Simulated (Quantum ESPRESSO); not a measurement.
Ge: single-point calculation

Ge (Cmmm, 1 atom in the cell), computed with Kohn-Sham DFT of a periodic cell, PBE, SG15 PBE 1.2, no spin polarisation (Quantum ESPRESSO 7.5).

The structure derives from a Materials Project entry.

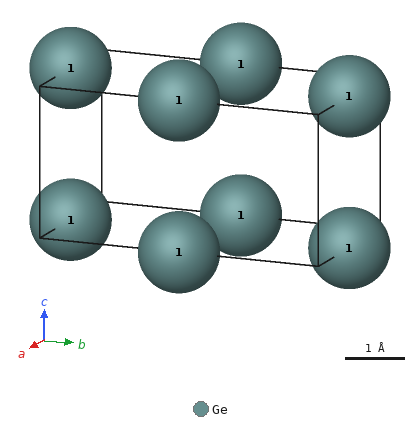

*The structure (spheres-only view of the cell 2 times as large as that of the calculation, set on its symmetry axes, seen slightly off an axis; atoms are numbered from 1 in the order of the input).*

### Input
```
&CONTROL
  calculation = 'scf'
  prefix = 'pwscf'
  outdir = './tmp'
  pseudo_dir = './pseudo'
  tprnfor = .true.
  tstress = .true.
  disk_io = 'nowf'
/
&SYSTEM
  ibrav = 0
  nat = 1
  ntyp = 1
  ecutwfc = 70
  nbnd = 13
  occupations = 'smearing'
  smearing = 'fd'
  degauss = 0.00367493
/
&ELECTRONS
  conv_thr = 2d-10
  electron_maxstep = 120
  mixing_beta = 0.5
/
ATOMIC_SPECIES
Ge    72.6300 Ge_ONCV_PBE-1.2.upf
CELL_PARAMETERS angstrom
   1.3971490000   -2.6005160000    0.0000000000
   1.3971490000    2.6005160000    0.0000000000
   0.0000000000    0.0000000000    2.6982310000
ATOMIC_POSITIONS crystal
Ge     0.5000000000    0.5000000000    0.0000000000
K_POINTS automatic
6 6 5 0 0 0
```

Hardware: 2 threads of Arm Neoverse V1, 24 GiB of memory available, shared host.

Launched with:
```bash
OMP_NUM_THREADS=1 mpirun -n 2 pw.x -nk 2 -in pw.in > pw.out
```

### What the program printed
```
This program is part of the open-source Quantum ESPRESSO suite
     for quantum simulation of materials; please cite
         "P. Giannozzi et al., J. Phys.:Condens. Matter 21 395502 (2009);
         "P. Giannozzi et al., J. Phys.:Condens. Matter 29 465901 (2017);
         "P. Giannozzi et al., J. Chem. Phys. 152 154105 (2020);
          URL
     in publications or presentations arising from this work. More details at

     Message from routine setup:
     using ibrav=0 with symmetry is DISCOURAGED, use correct ibrav instead

     K-points division:     npool     =       2
     Subspace diagonalization in iterative solution of the eigenvalue problem:
     a serial algorithm will be used

     G-vector sticks info
     --------------------
     sticks:   dense  smooth     PW     G-vecs:    dense   smooth      PW
     Sum         573     573    195                10471    10471    1997

     Using Slab Decomposition

     bravais-lattice index     =            0
     lattice parameter (alat)  =       5.5786  a.u.
     unit-cell volume          =     132.3147 (a.u.)^3
     number of atoms/cell      =            1
     number of atomic types    =            1
     number of electrons       =        14.00
     number of Kohn-Sham states=           13
     kinetic-energy cutoff     =      70.0000  Ry
     charge density cutoff     =     280.0000  Ry
     scf convergence threshold =      2.0E-10
     mixing beta               =       0.5000
     number of iterations used =            8  plain     mixing
     Exchange-correlation= PBE
                           (   1   4   3   4   0   0   0)

     celldm(1)=   5.578601  celldm(2)=   0.000000  celldm(3)=   0.000000
     celldm(4)=   0.000000  celldm(5)=   0.000000  celldm(6)=   0.000000

     crystal axes: (cart. coord. in units of alat)
               a(1) = (   0.473278  -0.880913   0.000000 )
               a(2) = (   0.473278   0.880913   0.000000 )
               a(3) = (   0.000000   0.000000   0.914014 )

     reciprocal axes: (cart. coord. in units 2 pi/alat)
               b(1) = (  1.056462 -0.567593  0.000000 )
               b(2) = (  1.056462  0.567593 -0.000000 )
               b(3) = ( -0.000000  0.000000  1.094076 )

     PseudoPot. # 1 for Ge read from file:
     Ge_ONCV_PBE-1.2.upf
     Pseudo is Norm-conserving, Zval = 14.0
     Generated using ONCVPSP code by D. R. Hamann
     Using radial grid of  602 points,  6 beta functions with:
                l(1) =   0
                l(2) =   0
                l(3) =   1
                l(4) =   1
                l(5) =   2
                l(6) =   2

     atomic species   valence    mass     pseudopotential
     Ge               14.00    72.63000     Ge( 1.00)

      8 Sym. Ops., with inversion, found

   Cartesian axes

     site n.     atom                  positions (alat units)
         1        Ge     tau(   1) = (   0.4732780   0.0000000   0.0000000  )

     number of k points=    39  Fermi-Dirac smearing, width (Ry)=  0.0037
                       cart. coord. in units 2pi/alat
        k(    1) = (   0.0000000   0.0000000   0.0000000), wk =   0.0111111
        k(    2) = (   0.0000000   0.0000000   0.2188151), wk =   0.0222222
        k(    3) = (   0.0000000   0.0000000   0.4376302), wk =   0.0222222
        k(    4) = (   0.1760769   0.0945988   0.0000000), wk =   0.0444444
        k(    5) = (   0.1760769   0.0945988   0.2188151), wk =   0.0888889
        k(    6) = (   0.1760769   0.0945988   0.4376302), wk =   0.0888889
        k(    7) = (   0.3521539   0.1891976   0.0000000), wk =   0.0444444
        k(    8) = (   0.3521539   0.1891976   0.2188151), wk =   0.0888889
        k(    9) = (   0.3521539   0.1891976   0.4376302), wk =   0.0888889
        k(   10) = (  -0.5282308  -0.2837964   0.0000000), wk =   0.0222222
        k(   11) = (  -0.5282308  -0.2837964   0.2188151), wk =   0.0444444
        k(   12) = (  -0.5282308  -0.2837964   0.4376302), wk =   0.0444444
        k(   13) = (   0.3521539   0.0000000   0.0000000), wk =   0.0222222
        k(   14) = (   0.3521539   0.0000000   0.2188151), wk =   0.0444444
        k(   15) = (   0.3521539   0.0000000   0.4376302), wk =   0.0444444
        k(   16) = (   0.5282308   0.0945988   0.0000000), wk =   0.0444444
        k(   17) = (   0.5282308   0.0945988   0.2188151), wk =   0.0888889
        k(   18) = (   0.5282308   0.0945988   0.4376302), wk =   0.0888889
        k(   19) = (  -0.3521539  -0.3783952   0.0000000), wk =   0.0444444
        k(   20) = (  -0.3521539  -0.3783952   0.2188151), wk =   0.0888889
        k(   21) = (  -0.3521539  -0.3783952   0.4376302), wk =   0.0888889
        k(   22) = (  -0.1760769  -0.2837964   0.0000000), wk =   0.0444444
        k(   23) = (  -0.1760769  -0.2837964   0.2188151), wk =   0.0888889
        k(   24) = (  -0.1760769  -0.2837964   0.4376302), wk =   0.0888889
        k(   25) = (   0.0000000  -0.1891976   0.0000000), wk =   0.0222222
        k(   26) = (   0.0000000  -0.1891976   0.2188151), wk =   0.0444444
        k(   27) = (   0.0000000  -0.1891976   0.4376302), wk =   0.0444444
        k(   28) = (   0.7043077   0.0000000   0.0000000), wk =   0.0222222
        k(   29) = (   0.7043077   0.0000000   0.2188151), wk =   0.0444444
        k(   30) = (   0.7043077   0.0000000   0.4376302), wk =   0.0444444
        k(   31) = (  -0.1760769  -0.4729940   0.0000000), wk =   0.0444444
        k(   32) = (  -0.1760769  -0.4729940   0.2188151), wk =   0.0888889
        k(   33) = (  -0.1760769  -0.4729940   0.4376302), wk =   0.0888889
        k(   34) = (  -0.0000000  -0.3783952   0.0000000), wk =   0.0222222
        k(   35) = (  -0.0000000  -0.3783952   0.2188151), wk =   0.0444444
        k(   36) = (  -0.0000000  -0.3783952   0.4376302), wk =   0.0444444
        k(   37) = (  -1.0564616   0.0000000   0.0000000), wk =   0.0111111
        k(   38) = (  -1.0564616   0.0000000   0.2188151), wk =   0.0222222
        k(   39) = (  -1.0564616   0.0000000   0.4376302), wk =   0.0222222

     Dense  grid:    10471 G-vectors     FFT dimensions: (  30,  30,  27)

     Initial potential from superposition of free atoms

     starting charge      13.9462, renormalised to      14.0000
     Starting wfcs are random

     Self-consistent Calculation

     iteration #  1     ecut=    70.00 Ry     beta= 0.50
     Davidson diagonalization with overlap
     ethr =  1.00E-02,  avg # of iterations =  8.5

     Threshold (ethr) on eigenvalues was too large:
     Diagonalizing with lowered threshold

     Davidson diagonalization with overlap
     ethr =  7.81E-05,  avg # of iterations =  4.4

     total energy              =    -141.55651439 Ry
     estimated scf accuracy    <       0.00714190 Ry

     iteration #  2     ecut=    70.00 Ry     beta= 0.50
     Davidson diagonalization with overlap
     ethr =  5.10E-05,  avg # of iterations =  1.7

     total energy              =    -141.55714200 Ry
     estimated scf accuracy    <       0.00074074 Ry

     iteration #  3     ecut=    70.00 Ry     beta= 0.50
     Davidson diagonalization with overlap
     ethr =  5.29E-06,  avg # of iterations =  3.4

     total energy              =    -141.55727779 Ry
     estimated scf accuracy    <       0.00005812 Ry

     iteration #  4     ecut=    70.00 Ry     beta= 0.50
     Davidson diagonalization with overlap
     ethr =  4.15E-07,  avg # of iterations =  1.9

     total energy              =    -141.55728208 Ry
     estimated scf accuracy    <       0.00000039 Ry

     iteration #  5     ecut=    70.00 Ry     beta= 0.50
     Davidson diagonalization with overlap
     ethr =  2.79E-09,  avg # of iterations =  3.7

     total energy              =    -141.55728255 Ry
     estimated scf accuracy    <       0.00000006 Ry

     iteration #  6     ecut=    70.00 Ry     beta= 0.50
     Davidson diagonalization with overlap
     ethr =  4.29E-10,  avg # of iterations =  1.9

     total energy              =    -141.55728256 Ry
     estimated scf accuracy    <          1.6E-09 Ry

     iteration #  7     ecut=    70.00 Ry     beta= 0.50
     Davidson diagonalization with overlap
     ethr =  1.11E-11,  avg # of iterations =  2.1

     total energy              =    -141.55728256 Ry
     estimated scf accuracy    <          2.1E-10 Ry

     iteration #  8     ecut=    70.00 Ry     beta= 0.50
     Davidson diagonalization with overlap
     ethr =  1.48E-12,  avg # of iterations =  2.0

     End of self-consistent calculation

          k = 0.0000 0.0000 0.0000 (  1299 PWs)   bands (ev):

   -11.4694 -11.4451 -11.3929 -11.2722 -11.2386   0.4148  19.9773  20.4180
    21.9495  23.3803  25.7080  28.1110  28.1775

          k = 0.0000 0.0000 0.2188 (  1297 PWs)   bands (ev):

   -11.4417 -11.4014 -11.3899 -11.2956 -11.2611   1.2016  14.2797  21.1445
    22.6775  26.1194  28.0093  28.8929  29.6714

          k = 0.0000 0.0000 0.4376 (  1314 PWs)   bands (ev):

   -11.4359 -11.3850 -11.3333 -11.2973 -11.2927   3.3789   8.8334  22.8114
    24.3425  28.1573  29.6413  30.8193  31.1925

          k = 0.1761 0.0946 0.0000 (  1309 PWs)   bands (ev):

   -11.4580 -11.4166 -11.3904 -11.2764 -11.2508   1.0884  17.2708  19.1427
    20.6219  23.4907  24.9102  28.5863  31.5659

          k = 0.1761 0.0946 0.2188 (  1306 PWs)   bands (ev):

   -11.4243 -11.3878 -11.3769 -11.3007 -11.2753   1.8740  14.8663  18.1937
    19.8706  24.5092  28.9901  30.5742  31.3716

          k = 0.1761 0.0946 0.4376 (  1320 PWs)   bands (ev):

   -11.4150 -11.3826 -11.3400 -11.3147 -11.2690   4.0465   9.4822  20.0892
    21.5759  25.8306  26.7954  29.3563  31.2840

          k = 0.3522 0.1892 0.0000 (  1310 PWs)   bands (ev):

   -11.4613 -11.3905 -11.3298 -11.2897 -11.2700   3.0824  11.6725  17.3652
    21.4166  22.3728  26.7008  32.6663  32.9964

          k = 0.3522 0.1892 0.2188 (  1315 PWs)   bands (ev):

   -11.4413 -11.3463 -11.3188 -11.3145 -11.2958   3.8644  12.3851  16.9064
    18.0940  22.2868  25.8363  32.5003  33.3423

          k = 0.3522 0.1892 0.4376 (  1309 PWs)   bands (ev):

   -11.4277 -11.3656 -11.3368 -11.3300 -11.2158   6.0371  11.2629  14.5698
    19.7986  20.7430  24.5041  27.6823  28.9734

          k =-0.5282-0.2838 0.0000 (  1312 PWs)   bands (ev):

   -11.4710 -11.3761 -11.3001 -11.2933 -11.2758   5.4761   7.9865  16.7304
    20.7031  23.8495  29.7265  29.8873  29.9806

          k =-0.5282-0.2838 0.2188 (  1316 PWs)   bands (ev):

   -11.4541 -11.3319 -11.3265 -11.3016 -11.2787   6.2591   8.7346  17.4589
    18.6338  21.6868  22.7923  32.0390  33.1538

          k =-0.5282-0.2838 0.4376 (  1310 PWs)   bands (ev):

   -11.4398 -11.3832 -11.3425 -11.3005 -11.1873   8.5593  10.5433  13.1882
    17.8086  19.1618  23.7945  27.1974  28.0936

          k = 0.3522 0.0000 0.0000 (  1313 PWs)   bands (ev):

   -11.4409 -11.4176 -11.3390 -11.2786 -11.2752   2.5049  13.6097  16.1149
    21.9052  25.0442  25.6724  27.6795  34.3183

          k = 0.3522 0.0000 0.2188 (  1305 PWs)   bands (ev):

   -11.4139 -11.3918 -11.3133 -11.3041 -11.3031   3.2879  14.2026  16.5538
    16.8529  25.7448  26.9139  28.7627  30.7175

          k = 0.3522 0.0000 0.4376 (  1310 PWs)   bands (ev):

   -11.4077 -11.3623 -11.3507 -11.3426 -11.2215   5.4566  10.7842  16.5284
    18.6630  22.4860  25.4959  27.8236  30.5718

          k = 0.5282 0.0946 0.0000 (  1317 PWs)   bands (ev):

   -11.4431 -11.3934 -11.3044 -11.2941 -11.2819   5.0560   9.4172  13.6768
    23.7576  24.9989  28.6693  30.9241  31.1527

          k = 0.5282 0.0946 0.2188 (  1310 PWs)   bands (ev):

   -11.4259 -11.3531 -11.3248 -11.3087 -11.2809   5.8368  10.1617  14.4099
    18.5779  23.8684  25.7692  28.3311  33.1825

          k = 0.5282 0.0946 0.4376 (  1315 PWs)   bands (ev):

   -11.4149 -11.3747 -11.3510 -11.3248 -11.1885   8.0584  11.9047  13.2024
    16.3082  18.8801  22.9943  28.0919  33.4536

          k =-0.3522-0.3784 0.0000 (  1303 PWs)   bands (ev):

   -11.4424 -11.3792 -11.3291 -11.2977 -11.2738   4.7012   9.9744  13.2874
    23.5362  25.4601  28.3904  31.2915  32.3012

          k =-0.3522-0.3784 0.2188 (  1307 PWs)   bands (ev):

   -11.4236 -11.3306 -11.3252 -11.3184 -11.3009   5.4823  10.7171  14.0233
    18.3030  24.3004  26.1895  28.0648  35.2628

          k =-0.3522-0.3784 0.4376 (  1309 PWs)   bands (ev):

   -11.4114 -11.3756 -11.3445 -11.3231 -11.2044   7.6904  12.1921  13.2545
    15.9027  19.2693  22.6605  28.6156  33.9967

          k =-0.1761-0.2838 0.0000 (  1309 PWs)   bands (ev):

   -11.4369 -11.4285 -11.3518 -11.2919 -11.2530   2.2628  13.5231  15.9351
    21.6664  25.6290  26.9870  29.8064  34.2970

          k =-0.1761-0.2838 0.2188 (  1301 PWs)   bands (ev):

   -11.4257 -11.3752 -11.3383 -11.3197 -11.2777   3.0465  14.1526  16.1223
    16.8271  27.0912  27.8475  30.1734  30.7076

          k =-0.1761-0.2838 0.4376 (  1309 PWs)   bands (ev):

   -11.4193 -11.3644 -11.3522 -11.3175 -11.2414   5.2186  10.5624  16.3835
    18.5398  22.3831  25.3026  29.7145  32.8268

          k = 0.0000-0.1892 0.0000 (  1301 PWs)   bands (ev):

   -11.4613 -11.4419 -11.3717 -11.2822 -11.2405   1.0090  16.0146  20.5345
    20.6759  23.8808  25.4073  30.5795  30.6174

          k = 0.0000-0.1892 0.2188 (  1301 PWs)   bands (ev):

   -11.4451 -11.3852 -11.3689 -11.3078 -11.2633   1.7948  14.7752  16.9021
    21.4053  25.4947  29.2872  30.7868  31.3212

          k = 0.0000-0.1892 0.4376 (  1314 PWs)   bands (ev):

   -11.4381 -11.3645 -11.3489 -11.3001 -11.2746   3.9690   9.4018  18.7590
    23.1020  24.8956  27.6245  31.1276  31.7668

          k = 0.7043 0.0000 0.0000 (  1295 PWs)   bands (ev):

   -11.4052 -11.3769 -11.3537 -11.2984 -11.2790   6.1648   9.9712  10.0921
    24.3162  29.8399  30.9490  31.6644  31.8273

          k = 0.7043 0.0000 0.2188 (  1310 PWs)   bands (ev):

   -11.3739 -11.3635 -11.3268 -11.3179 -11.3079   6.9495  10.7202  10.8343
    19.3617  24.5031  24.7239  32.1737  33.4379

          k = 0.7043 0.0000 0.4376 (  1315 PWs)   bands (ev):

   -11.3745 -11.3669 -11.3576 -11.3509 -11.2012   9.2727  12.5656  12.6275
    13.8490  19.4818  19.7391  34.0580  35.6409

          k =-0.1761-0.4730 0.0000 (  1302 PWs)   bands (ev):

   -11.4378 -11.4014 -11.3310 -11.3060 -11.2567   4.3835   9.2938  14.5302
    23.2285  27.1779  28.5094  30.7905  31.2099

          k =-0.1761-0.4730 0.2188 (  1307 PWs)   bands (ev):

   -11.4249 -11.3445 -11.3368 -11.3205 -11.2821   5.1653  10.0442  15.2288
    18.0297  23.7156  27.9830  29.4280  33.9686

          k =-0.1761-0.4730 0.4376 (  1299 PWs)   bands (ev):

   -11.4163 -11.3856 -11.3277 -11.3233 -11.2159   7.3814  11.7643  12.6227
    17.2178  18.6702  23.7819  30.6764  35.9280

          k =-0.0000-0.3784 0.0000 (  1311 PWs)   bands (ev):

   -11.4720 -11.4099 -11.3289 -11.3021 -11.2444   2.7423  10.8326  19.1060
    22.0178  22.8665  26.5404  31.9972  32.6967

          k =-0.0000-0.3784 0.2188 (  1296 PWs)   bands (ev):

   -11.4578 -11.3477 -11.3319 -11.3268 -11.2679   3.5252  11.5674  16.5226
    19.8367  23.8120  25.1170  33.3030  34.3696

          k =-0.0000-0.3784 0.4376 (  1303 PWs)   bands (ev):

   -11.4471 -11.3796 -11.3232 -11.3056 -11.2348   5.7050  10.9416  13.6603
    19.9729  21.5432  26.0821  29.5482  30.3019

          k =-1.0565 0.0000 0.0000 (  1298 PWs)   bands (ev):

   -11.4792 -11.3926 -11.3120 -11.3074 -11.2464   4.6186   7.7597  18.5203
    22.3697  23.1917  28.9691  29.5678  29.6826

          k =-1.0565 0.0000 0.2188 (  1294 PWs)   bands (ev):

   -11.4650 -11.3439 -11.3285 -11.3055 -11.2701   5.4013   8.5137  17.9475
    19.2513  22.4623  23.3775  33.8432  34.2012

          k =-1.0565 0.0000 0.4376 (  1284 PWs)   bands (ev):

   -11.4528 -11.3948 -11.3084 -11.3025 -11.2141   7.6729  10.3550  12.4730
    17.4411  20.9573  25.5436  28.9957  29.7249

     the Fermi energy is    13.3048 ev

!    total energy              =    -141.55728256 Ry
     estimated scf accuracy    <          2.4E-12 Ry
     smearing contrib. (-TS)   =      -0.00047945 Ry
     internal energy E=F+TS    =    -141.55680311 Ry

     The total energy is F=E-TS. E is the sum of the following terms:
     one-electron contribution =     -44.97154235 Ry
     hartree contribution      =      30.80694249 Ry
     xc contribution           =     -17.41931384 Ry
     ewald contribution        =    -109.97288941 Ry

     convergence has been achieved in   8 iterations

     Forces acting on atoms (cartesian axes, Ry/au):

     atom    1 type  1   force =     0.00000000    0.00000000    0.00000000

     Total force =     0.000000     Total SCF correction =     0.000000

     Computing stress (Cartesian axis) and pressure

          total   stress  (Ry/bohr**3)                   (kbar)     P=       13.08
   0.00028694   0.00000000   0.00000000           42.21        0.00        0.00
  -0.00000000  -0.00040306   0.00000000           -0.00      -59.29        0.00
   0.00000000   0.00000000   0.00038285            0.00        0.00       56.32

=------------------------------------------------------------------------------=
   JOB DONE.
=------------------------------------------------------------------------------=
```

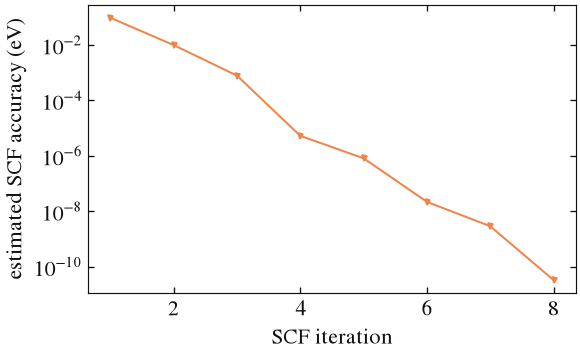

*Convergence of the self-consistent field: estimated SCF accuracy against the iteration.*

The field takes 8 iterations in all.

### Key numbers

- outcome: converged
- space group (tolerance 0.01 Å): Cmmm (65)
- electrons treated: 14
- free energy: −1925.9849 eV
- Fermi energy: 13.305 eV
- gap on the k-point mesh: none (metallic)
- pressure: 1.31 GPa
- largest force (length of the vector): under 0.001 eV/Å
- wall time: 5.9 s (CPU time 11 s)
- peak memory: 0.1 GiB

### Notes

Points of doubt noted for this run: coarse mesh.
